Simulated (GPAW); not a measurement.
# C K edges of Mn3ZnC, Nb2CS2 and HfC

How do the cations around the absorber shape the C K edge?

Each spectrum comes from a core-hole supercell calculation (GPAW, LDA, excited-electron core hole (neutral cell), supercells with 5.5 to 6.6 Å between holes, Gaussian full width 0.9 eV up to 4 eV, rising linearly to 3.5 eV at 25 eV, without spin-orbit coupling). Logs are left out.

The database entry behind the starting cell differs from later determinations by our own check (about 0.2 % long), so it need not match the best structure at ambient conditions.

## 1. The absorbers

| crystal | absorber's surroundings | own zero (eV) | rising edge (eV) | first and strongest maxima up to 24 eV above its own zero, eV (height) |
| --- | --- | --- | --- | --- |
| Mn3ZnC (Pm-3m) | 6 Mn at 1.94 Å (octahedral, site symmetry m-3m) | 279.3 | 279.6 | 2.1 eV (2.14), 4.5 eV (1.71), 9.0 eV (1.39) and 16.1 eV (1.38) |
| Nb2CS2 (P-3m1) | 6 Nb at 2.24 Å (octahedral, site symmetry -3m) | 279.4 | 279.9 | 1.6 eV (2.50), 5.1 eV (2.39) and 10.6 eV (1.16) |
| HfC (Fm-3m) | 6 Hf at 2.33 Å (octahedral, site symmetry m-3m) | 278.2 | 278.7 | 4.8 eV (1.88) and 10.0 eV (2.21) |

The rising edge is the photon energy at which the scaled intensity first reaches 0.6 (total-energy differences, less 6.7 eV, the free-atom term for the hole's spin; none where the hole was spin-polarised); it carries a common error. In the free atom LDA prices this hole about 3 eV below PBE, which is itself good to a few eV.

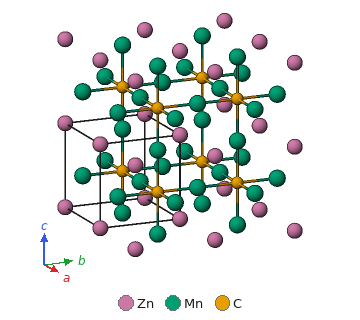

Mn3ZnC (Pm-3m) (zinc pink, manganese teal, carbon orange). 2×2×2 cells are drawn. Some periodic images of atoms are drawn too.

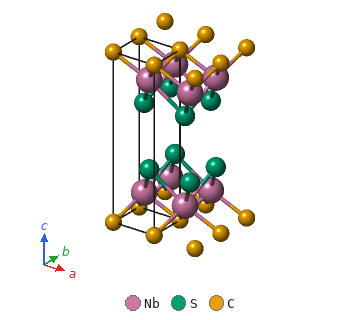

Nb2CS2 (P-3m1) (niobium pink, sulfur teal, carbon orange). Bonds to atoms that aren't drawn are left out. 2×2×1 cells are drawn. Some periodic images of atoms are drawn too.

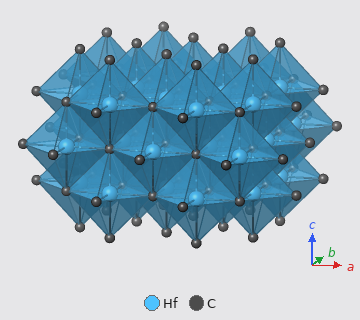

HfC (Fm-3m) (hafnium blue, carbon dark grey). 2×2×1 conventional cells are drawn. Some periodic images of atoms are drawn too.

## 2. The spectra

Energy from 278.2 eV, the lowest zero; each curve has a mean of 1 over its first 20 eV:

| E (eV) | Mn3ZnC | Nb2CS2 | HfC |
| --- | --- | --- | --- |
| -2.0 | 0.00 | 0.00 | 0.00 |
| -0.5 | 0.00 | 0.00 | 0.07 |
| 1.0 | 0.21 | 0.07 | 0.70 |
| 2.5 | 1.58 | 2.13 | 1.09 |
| 4.0 | 1.50 | 1.06 | 1.43 |
| 5.5 | 1.69 | 1.42 | 1.29 |
| 7.0 | 0.83 | 1.69 | 0.87 |
| 8.5 | 0.63 | 0.64 | 1.62 |
| 10.0 | 1.37 | 1.02 | 2.21 |
| 11.5 | 0.71 | 1.15 | 1.47 |
| 13.0 | 0.42 | 1.03 | 0.93 |
| 14.5 | 0.55 | 0.85 | 0.54 |
| 16.0 | 1.06 | 0.65 | 0.49 |
| 17.5 | 1.36 | 0.55 | 0.31 |
| 19.0 | 0.77 | 0.50 | 0.17 |
| 20.5 | 0.42 | 0.47 | 0.29 |
| 22.0 | 0.45 | 0.46 | 0.38 |
| 23.5 | 0.54 | 0.45 | 0.51 |
| 25.0 | 0.57 | 0.54 | 0.67 |
| 26.5 | 0.50 | 0.64 | 0.93 |
| 28.0 | 0.54 | 0.71 | 1.23 |
| 29.5 | 0.64 | 0.77 | 1.11 |
| 31.0 | 0.59 | 0.78 | 0.66 |

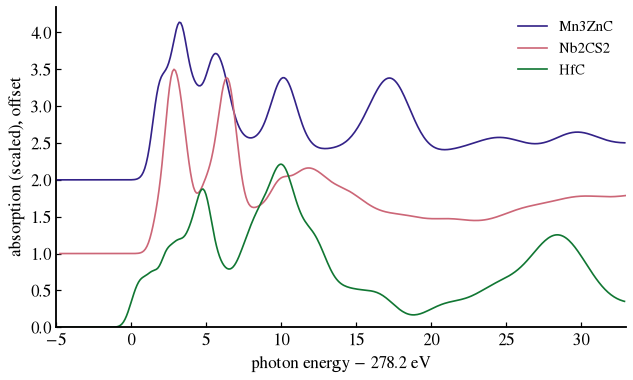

The C K edges.

## 3. Reading

After the best relative shift (up to 4 eV allowed) the most alike pair, Nb2CS2 (P-3m1) and Mn3ZnC (Pm-3m), differs by 39 % r.m.s., the least alike, HfC (Fm-3m) and Mn3ZnC (Pm-3m), by 54 %. Between 0 and 20 eV on the axis shown, these two part most near 17.6 eV, where Mn3ZnC (Pm-3m) is higher by 1.1. The rising edges span 1.3 eV, lowest for HfC (Fm-3m). For Mn3ZnC (Pm-3m): a K edge sees empty p states; the first features are C p mixed into the empty d states of the Mn neighbours, and the broad ones above probably into the cations' higher empty bands. For Nb2CS2 (P-3m1): a K edge sees empty p states; the first features are C p mixed into the empty d states of the Nb neighbours, and the broad ones above probably into the cations' higher empty bands. For HfC (Fm-3m): a K edge sees empty p states; the first features are C p mixed into the empty d states of the Hf neighbours, and the broad ones above probably into the cations' higher empty bands.

The hole lies in one spin channel, while the script sums the empty states of both and takes the lower zero; where the two channels are split, this blurs and shifts the curve. The spins start ferromagnetically in a simple order, which needn't be the measured one; gap and edge can depend on it. Lifetime broadening is put in by hand, and intensities beyond about 20 eV depend on it. Meshes are coarse enough for small ripples in Nb2CS2 (P-3m1). Some cells keep the holes under 6.5 Å apart, so shapes are probably not fully converged. The structures are entries of the Crystallography Open Database and the Materials Project (computed), used as given.

Wall times in the study that this comes from, which may hold more runs than are used here (GPAW), on shared hosts:

| run | level | formula | atoms | k-mesh | cutoff | spectrum's k-mesh | empty bands | core hole | hardware | wall time |
| --- | --- | --- | --- | --- | --- | --- | --- | --- | --- | --- |
| SCF | LDA | HfC | 2 | 9×9×9 | 500 eV | – | – | – | 4 MPI ranks of Arm Neoverse V1 | 5.2 s |
| SCF | LDA | HfC | 16 | 5×5×5 | 500 eV | – | – | – | 4 MPI ranks of Arm Neoverse V1 | 66 s |
| core-level spectrum | LDA | HfC | 16 | 5×5×5 | 500 eV | 6×6×6 | 162 | XCH | 4 MPI ranks of Arm Neoverse V1 | 3.3 min |
| SCF | LDA | Nb2CS2 | 5 | 9×9×3 | 430 eV | – | – | – | 4 MPI ranks of AMD EPYC 9R45 (Zen 5) | 7.7 s |
| SCF | LDA | Nb2CS2 | 15 | 4×4×3 | 430 eV | – | – | – | 4 MPI ranks of AMD EPYC 9R45 (Zen 5) | 26 s |
| core-level spectrum | LDA | Nb2CS2 | 15 | 4×4×3 | 430 eV | 5×5×3 | 174 | XCH | 4 MPI ranks of AMD EPYC 9R45 (Zen 5) | 86 s |
| SCF | LDA, spin-polarised | Mn3ZnC | 5 | 7×7×7 | 430 eV | – | – | – | 2 MPI ranks of Arm Neoverse V2 | 28 s |
| SCF | LDA, spin-polarised | Mn3ZnC | 10 | 6×6×6 | 430 eV | – | – | – | 2 MPI ranks of Arm Neoverse V2 | 3.6 min |
| core-level spectrum | LDA, spin-polarised | Mn3ZnC | 10 | 6×6×6 | 430 eV | 8×8×8 | 102 | XCH | 2 MPI ranks of Arm Neoverse V2 | 8.5 min |

[Hosts, paths, dates, database ids (printed as entryN), source tags and the programs' standing remarks are cut or masked in the printed files.]
